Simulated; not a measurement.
## Phonon calculation of LiHF$_{2}$

System: LiHF$_{2}$ (R-3m, 4 atoms in the cell).
Method: DFT, PBEsol, PAW with the program's default frozen-core files, scalar-relativistic; harmonic phonons by finite displacements, no spin polarisation.

The structure derives from a Materials Project entry. It belongs to a series of runs on one base structure; here: zone-centre phonons by PAW.

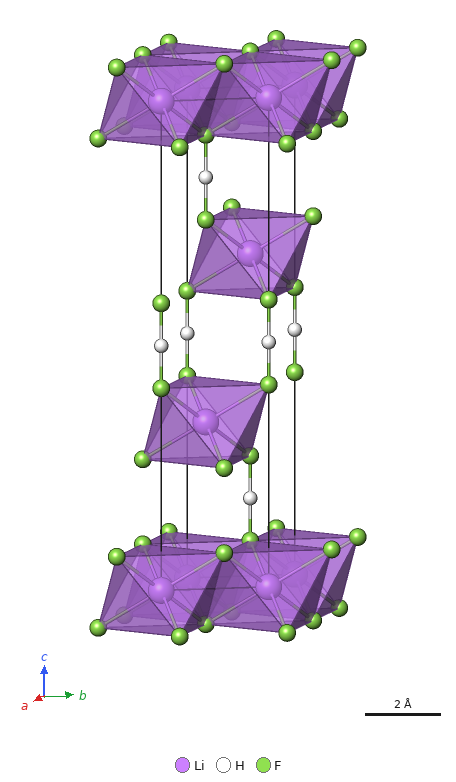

Figure 1. The structure (polyhedral view of the cell 3 times as large as that of the calculation, set on its symmetry axes, seen slightly off an axis; polyhedra are completed across the faces of the cell).

Key numbers

| quantity | value |
| --- | --- |
| outcome | converged |
| space group (tolerance 0.01 Å) | R-3m (166) |
| electrons treated | 18 |
| free energy | −1823.3555 eV |
| Fermi energy | −1.149 eV |
| gap on the k-point mesh | 8.12 eV |
| largest force (length of the vector) | under 0.001 eV/Å |
| hardware | 1 thread of Arm Neoverse V1, 24 GiB of memory available, shared host |
| wall time | 25 s |
| peak memory | 0.38 GiB |

Input
```yaml
crystal:
  lattice:
    - [1.49552764711, 0.86344328964, 4.37958773716]
    - [-1.49552764711, 0.86344328964, 4.37958773716]
    - [0.0, -1.72688657928, 4.37958773716]
  atoms:
    - { symbol: Li, position: [0.0, 0.0, 0.0] }
    - { symbol: H, position: [0.5, 0.5, 0.5] }
    - { symbol: F, position: [0.413127260574, 0.413127260574, 0.413127260574] }
    - { symbol: F, position: [0.586872739426, 0.586872739426, 0.586872739426] }
kpoints:
  mp_grid: { grid: [8, 8, 8] }
scf:
  occupations: { method: fixed }
hamiltonian:
  xc: pbesol
  pseudopotentials: { kind: paw }
phonons:
  supercell: [1, 1, 1]
```

Command:
```bash
dft run input.yaml --threads 1 --pin off --max-ram 3072MiB --backend cpu --events-out ev --progress --plain --runs-dir out
```

The program's output
```
Engine: dft, aarch64-unknown-linux-gnu
Pseudopotentials: kind: paw
Pseudopotential: Li, paw, valence charge 3, recommended cutoff 420 eV (normal), Li.paw
Pseudopotential: H, paw, valence charge 1, recommended cutoff 420 eV (normal), H.paw
Pseudopotential: F, paw, valence charge 7, recommended cutoff 420 eV (normal), F.paw
Functional definition: PBEsol
  exchange = pbesol_x
  correlation = pbesol_c
Crystal: 4 atoms, lattice volume = 33.932 Å³
Basis set: ecut = 420 eV, 651 PW (Γ), exchange–correlation on 64×64×64 points (8 copies of the dense FFT grid, shifted against one another)
Bands: 13, of which v1, the nominal top of the filled ones, is band 9 counted from 1 (8 counted from 0)
Symmetry: 12 space group operations
k-points: 65 of 512
Non-local potential: Li, projectors of the file, l = 0: 3, l = 1: 2, l = 2: 1
Non-local potential: H, projectors of the file, l = 0: 2, l = 1: 1
Non-local potential: F, projectors of the file, l = 0: 2, l = 1: 2, l = 2: 1
PAW form: soft (Blöchl's): semilocal exchange-correlation on the pseudo side does not see the compensation charge
PAW frozen core: F, regenerated for the run's functional, and the local potential with it (the file was generated under x = pbe(κ = 0.804, μ = 0.2195149727645171), c = pbe(β = 0.06672455060314922))
PAW one-centre angular grid: Li, 110 points (default); XC on 64 Gauss nodes
PAW one-centre angular grid: H, 110 points (default); XC on 64 Gauss nodes
PAW one-centre angular grid: F, 110 points (default); XC on 64 Gauss nodes
Initial density: superposition of atomic densities (neutral atoms: chi_scale 0, normalization atom), corrected by the library's trained network
Initial wavefunctions: pseudopotential atomic-orbital guess
Functional: x = pbesol(κ = 0.804, μ = 0.12345679012345678), c = pbesol(β = 0.046)
SCF iter   1: F=—  HF=-1823.363938 eV  |F-HF|=—  |Δ(HF+E_count)|=         —  Δρ=1.20e-2  dr2=2.83e-2  ethr=1.77e-3  ⟨swp⟩=4.0  Hψ=4145  notcnv=0  defer=88
preconditioner: auto → none  [insulator: Δε(μ)=8.006 eV  Ē_g=20.657 eV  n_scr=2 (ndim 8)  ℏωp=25.5 eV  f_vac=0.102  ε∞_Penn≈2.5]
SCF iter   2: F=—  HF=-1823.356220 eV  |F-HF|=—  |Δ(HF+E_count)|=   7.72e-3  Δρ=4.15e-3  dr2=2.81e-3  ethr=1.57e-4  ⟨swp⟩=2.1  Hψ=1925  notcnv=0  defer=129
SCF iter   3: F=—  HF=-1823.355362 eV  |F-HF|=—  |Δ(HF+E_count)|=   8.58e-4  Δρ=7.41e-4  dr2=6.52e-5  ethr=1.56e-5  ⟨swp⟩=2.0  Hψ=1353  notcnv=0  defer=130
SCF iter   4: F=—  HF=-1823.355470 eV  |F-HF|=—  |Δ(HF+E_count)|=   1.08e-4  Δρ=1.18e-4  dr2=1.80e-6  ethr=3.62e-7  ⟨swp⟩=2.0  Hψ=1560  notcnv=0  defer=130
SCF iter   5: F=—  HF=-1823.355475 eV  |F-HF|=—  |Δ(HF+E_count)|=   5.13e-6  Δρ=3.03e-5  dr2=9.60e-8  ethr=1.00e-8  ⟨swp⟩=2.4  Hψ=1483  notcnv=0
SCF iter   6: F=—  HF=-1823.355475 eV  |F-HF|=—  |Δ(HF+E_count)|=   5.87e-7  Δρ=1.66e-6  dr2=6.28e-10  ethr=5.33e-10  ⟨swp⟩=2.0  Hψ=1401  notcnv=0  defer=19
SCF iter   7: F=-1823.355475 eV  HF=-1823.355475 eV  |F-HF|=7.64e-11  |Δ(HF+E_count)|=   1.47e-9  Δρ=2.36e-7  dr2=1.46e-11  ethr=1.00e-12  ⟨swp⟩=6.9  Hψ=4144  notcnv=0
SCF 1 converged in 7 iterations: F = -1823.355475 eV  dr2 = 1.46e-11
  greatest PAW one-centre occupation: 1.000 electrons in one spin orbital (limit 2), on the Li atom at site 0 (counted from 0), in its partial waves of l = 0
Symmetry: 2 space group operations
k-points: 150 of 512 (time reversal used)
Initial density: handed on by an earlier stage of this run
Initial wavefunctions: those handed on with the density
iter 1 solved again at ethr=5.72e-8 eV; its pass at ethr=3.10e-3 eV (dr2=1.03e-5 eV) is discarded
SCF iter   1: F=—  HF=-1823.355453 eV  |F-HF|=—  |Δ(HF+E_count)|=         —  Δρ=2.58e-4  dr2=1.08e-5  ethr=5.72e-8  ⟨swp⟩=2.0  Hψ=9809  notcnv=0  defer=150
preconditioner: auto → none  [insulator: Δε(μ)=8.118 eV  Ē_g=20.754 eV  n_scr=2 (ndim 8)  ℏωp=25.5 eV  f_vac=0.095  ε∞_Penn≈2.5]
SCF iter   2: F=—  HF=-1823.355468 eV  |F-HF|=—  |Δ(HF+E_count)|=   1.52e-5  Δρ=1.24e-4  dr2=2.36e-6  ethr=5.72e-8  ⟨swp⟩=1.1  Hψ=1970  notcnv=0  defer=74
SCF iter   3: F=—  HF=-1823.355468 eV  |F-HF|=—  |Δ(HF+E_count)|=   6.46e-7  Δρ=8.44e-5  dr2=1.47e-6  ethr=1.31e-8  ⟨swp⟩=2.8  Hψ=3202  notcnv=0
SCF iter   4: F=—  HF=-1823.355468 eV  |F-HF|=—  |Δ(HF+E_count)|=   5.29e-7  Δρ=5.59e-6  dr2=4.94e-9  ethr=8.15e-9  ⟨swp⟩=2.3  Hψ=2761  notcnv=0
SCF iter   5: F=—  HF=-1823.355468 eV  |F-HF|=—  |Δ(HF+E_count)|=   3.79e-9  Δρ=1.81e-6  dr2=5.31e-10  ethr=2.75e-11  ⟨swp⟩=2.3  Hψ=3190  notcnv=0
SCF iter   6: F=—  HF=-1823.355468 eV  |F-HF|=—  |Δ(HF+E_count)|=  7.05e-11  Δρ=4.04e-7  dr2=1.80e-11  ethr=2.95e-12  ⟨swp⟩=2.6  Hψ=2940  notcnv=0
SCF iter   7: F=-1823.355468 eV  HF=-1823.355468 eV  |F-HF|=1.82e-12  |Δ(HF+E_count)|=  8.64e-12  Δρ=1.14e-7  dr2=2.36e-12  ethr=1.00e-12  ⟨swp⟩=5.0  Hψ=7445  notcnv=0
SCF 2 converged in 7 iterations: F = -1823.355468 eV  dr2 = 2.36e-12
iter 1 solved again at ethr=5.13e-8 eV; its pass at ethr=3.10e-3 eV (dr2=9.23e-6 eV) is discarded
SCF iter   1: F=—  HF=-1823.355444 eV  |F-HF|=—  |Δ(HF+E_count)|=         —  Δρ=2.01e-4  dr2=8.74e-6  ethr=5.13e-8  ⟨swp⟩=2.1  Hψ=9952  notcnv=0  defer=188
SCF iter   2: F=—  HF=-1823.355455 eV  |F-HF|=—  |Δ(HF+E_count)|=   1.14e-5  Δρ=1.33e-4  dr2=2.53e-6  ethr=4.85e-8  ⟨swp⟩=2.3  Hψ=2731  notcnv=0  defer=78
SCF iter   3: F=—  HF=-1823.355455 eV  |F-HF|=—  |Δ(HF+E_count)|=   5.90e-7  Δρ=4.98e-5  dr2=4.52e-7  ethr=1.40e-8  ⟨swp⟩=2.3  Hψ=2837  notcnv=0  defer=1
SCF iter   4: F=—  HF=-1823.355455 eV  |F-HF|=—  |Δ(HF+E_count)|=   1.21e-7  Δρ=6.66e-6  dr2=4.74e-9  ethr=2.51e-9  ⟨swp⟩=2.5  Hψ=2779  notcnv=0
SCF iter   5: F=—  HF=-1823.355455 eV  |F-HF|=—  |Δ(HF+E_count)|=   4.60e-9  Δρ=5.25e-7  dr2=3.34e-11  ethr=2.63e-11  ⟨swp⟩=2.5  Hψ=3017  notcnv=0
SCF iter   6: F=-1823.355455 eV  HF=-1823.355455 eV  |F-HF|=2.27e-13  |Δ(HF+E_count)|=  1.55e-11  Δρ=9.39e-8  dr2=9.01e-13  ethr=1.00e-12  ⟨swp⟩=5.0  Hψ=7490  notcnv=0
SCF 3 converged in 6 iterations: F = -1823.355455 eV  dr2 = 9.01e-13
iter 1 solved again at ethr=3.16e-8 eV; its pass at ethr=3.10e-3 eV (dr2=5.69e-6 eV) is discarded
SCF iter   1: F=—  HF=-1823.355443 eV  |F-HF|=—  |Δ(HF+E_count)|=         —  Δρ=3.51e-4  dr2=9.42e-6  ethr=3.16e-8  ⟨swp⟩=3.2  Hψ=11515  notcnv=0  defer=218
preconditioner: auto → none  [insulator: Δε(μ)=8.120 eV  Ē_g=20.758 eV  n_scr=2 (ndim 8)  ℏωp=25.5 eV  f_vac=0.095  ε∞_Penn≈2.5]
SCF iter   2: F=—  HF=-1823.355453 eV  |F-HF|=—  |Δ(HF+E_count)|=   1.04e-5  Δρ=1.57e-4  dr2=1.37e-6  ethr=3.16e-8  ⟨swp⟩=2.1  Hψ=2860  notcnv=0  defer=121
SCF iter   3: F=—  HF=-1823.355452 eV  |F-HF|=—  |Δ(HF+E_count)|=   6.61e-7  Δρ=5.81e-5  dr2=3.63e-7  ethr=7.62e-9  ⟨swp⟩=2.0  Hψ=2824  notcnv=0  defer=3
SCF iter   4: F=—  HF=-1823.355452 eV  |F-HF|=—  |Δ(HF+E_count)|=   3.66e-8  Δρ=1.64e-5  dr2=2.18e-8  ethr=2.02e-9  ⟨swp⟩=2.0  Hψ=2827  notcnv=0  defer=3
SCF iter   5: F=—  HF=-1823.355452 eV  |F-HF|=—  |Δ(HF+E_count)|=   5.34e-9  Δρ=4.80e-6  dr2=3.17e-9  ethr=1.21e-10  ⟨swp⟩=2.2  Hψ=2802  notcnv=0  defer=3
SCF iter   6: F=—  HF=-1823.355452 eV  |F-HF|=—  |Δ(HF+E_count)|=  4.17e-10  Δρ=9.68e-7  dr2=1.11e-10  ethr=1.76e-11  ⟨swp⟩=2.0  Hψ=2832  notcnv=0  defer=3
SCF iter   7: F=-1823.355452 eV  HF=-1823.355452 eV  |F-HF|=1.59e-12  |Δ(HF+E_count)|=  1.34e-11  Δρ=1.96e-7  dr2=4.02e-12  ethr=1.00e-12  ⟨swp⟩=3.9  Hψ=8628  notcnv=0
SCF 4 converged in 7 iterations: F = -1823.355452 eV  dr2 = 4.02e-12
iter 1 solved again at ethr=7.72e-12 eV; its pass at ethr=3.10e-3 eV (dr2=1.39e-9 eV) is discarded
SCF iter   1: F=—  HF=-1823.355439 eV  |F-HF|=—  |Δ(HF+E_count)|=         —  Δρ=6.86e-6  dr2=1.43e-9  ethr=7.72e-12  ⟨swp⟩=2.5  Hψ=11069  notcnv=0  defer=150
preconditioner: auto → none  [insulator: Δε(μ)=8.114 eV  Ē_g=20.752 eV  n_scr=2 (ndim 8)  ℏωp=25.5 eV  f_vac=0.095  ε∞_Penn≈2.5]
SCF iter   2: F=—  HF=-1823.355452 eV  |F-HF|=—  |Δ(HF+E_count)|=   1.32e-5  Δρ=3.47e-6  dr2=3.84e-10  ethr=7.72e-12  ⟨swp⟩=2.0  Hψ=3296  notcnv=0  defer=150
SCF iter   3: F=—  HF=-1823.355452 eV  |F-HF|=—  |Δ(HF+E_count)|=  2.58e-10  Δρ=1.03e-6  dr2=1.49e-10  ethr=2.14e-12  ⟨swp⟩=2.1  Hψ=2897  notcnv=0  defer=150
SCF iter   4: F=-1823.355452 eV  HF=-1823.355452 eV  |F-HF|=1.36e-12  |Δ(HF+E_count)|=  2.57e-11  Δρ=1.54e-7  dr2=4.06e-12  ethr=1.00e-12  ⟨swp⟩=4.0  Hψ=8806  notcnv=0
SCF 5 converged in 4 iterations: F = -1823.355452 eV  dr2 = 4.06e-12
SCF converged after 7 iterations
Free energy (F): -1823.355475 eV
Harris-Foulkes:  -1823.355475 eV  (|F-HF|=7.64e-11)
Internal energy: -1823.355475 eV  (E = F + TS)
E sigma→0 (E₀):  -1823.355475 eV
Fermi energy:    -1.149092 eV
--- Per-component energies (eV) ---
  E_band       = -200.575092
  E_kinetic    = 448.485927
  E_local      = -1374.971099  (includes V_loc(G=0)·N_el)
  E_nonlocal   = 116.247052
  E_hartree    = 491.305852
  E_xc         = -176.973168
  E_vxc        = -228.425636  (∫ρ·V_xc dr)
  E_paw        = -407.895127  (= ΣΔE_a)
  E_vpaw       = -144.526422  (= ΣTr[D̂ρ^β])
  E_aug_tail   = 0.003339  (compensation charges beyond the density's cutoff)
  E_ewald      = -919.643137
  E_core_change = 0.084885  (= ΣΔE_core)
  E_smearing   = -0.000000  (= −TS)
  E_closure    = 0.000000  (closes the sum)
  Σ components = -1823.355475   (vs F -1823.355475, Δ=0.00e0)
--- Forces (eV/Å), atoms counted from 1 ---
  atom   1  Li     0.00000000     0.00000000     0.00000000
  atom   2  H      0.00000000     0.00000000     0.00000000
  atom   3  F      0.00000000    -0.00000000    -0.00001546
  atom   4  F      0.00000000     0.00000000     0.00001546
  max |Σ_I F_I| component: 3.47e-18 eV/Å
--- Band table (eV; the first three rows and the last of 65) ---
  k-point 0: bands = ["-41.0597", "-22.0388", "-20.5877", "-6.7836", "-1.5564", "-1.5564", "-1.3891", "-1.3552", "-1.3552", "6.9687", "11.7283", "15.6852", "17.2454"]
  k-point 1: bands = ["-41.0558", "-21.9970", "-20.5706", "-6.7131", "-1.9406", "-1.6107", "-1.5818", "-1.4084", "-1.3513", "7.4304", "12.1966", "15.5305", "16.9654"]
  k-point 2: bands = ["-41.0466", "-21.8929", "-20.5299", "-6.5414", "-2.6847", "-1.9896", "-1.7307", "-1.5424", "-1.4557", "8.5192", "13.3069", "14.8418", "16.5179"]
  k-point 64: bands = ["-41.0595", "-21.7927", "-20.9229", "-5.7027", "-2.8895", "-1.7478", "-1.7478", "-1.1491", "-1.1491", "7.9625", "10.9454", "14.7207", "18.2503"]
--- Phonons: 4 displaced members + reference (amplitude 0.0025 Å, Σ member SCF iterations 24) ---
  symmetry images taken by strict's conditions (phonons.symmetry_images: auto; settled by no image being taken that strict refuses)
  ASR residual: 6.329e-4 → 0.000e0 eV/Å²; symmetrization residual: 1.156e-4 eV/Å²
  largest component of a force at the reference: 1.5e-5 eV/Å
  ASR residual per site (eV/Å²): 1.56e-4 4.14e-4 6.33e-4 6.33e-4
  Γ frequencies (cm⁻¹): 0.00 0.00 0.00 156.04 156.04 287.60 287.60 298.09 673.76 1137.44 1137.44 1700.13
  density of states and harmonic sums: on the 24×24×24 q-mesh, interpolated from the force constants of a 1×1×1 supercell (no non-analytic term)
  largest difference from the sums on the solved wave vectors: F 5.04e-1 eV, S 7.62e-4 and C_V 2.58e-4 eV/K
  zero-point energy: 0.381111 eV/cell   skipped modes (ω ≤ 0): 3   left out of the sums: 1.81e-5 of the cell's modes: C_V's classical limit lies that fraction below 3 k_B per atom; for a crystal, a wire or a layer, F and S can be off by more, and a phonons.interpolated_qmesh denser along its periods is the remedy for the sampling
```
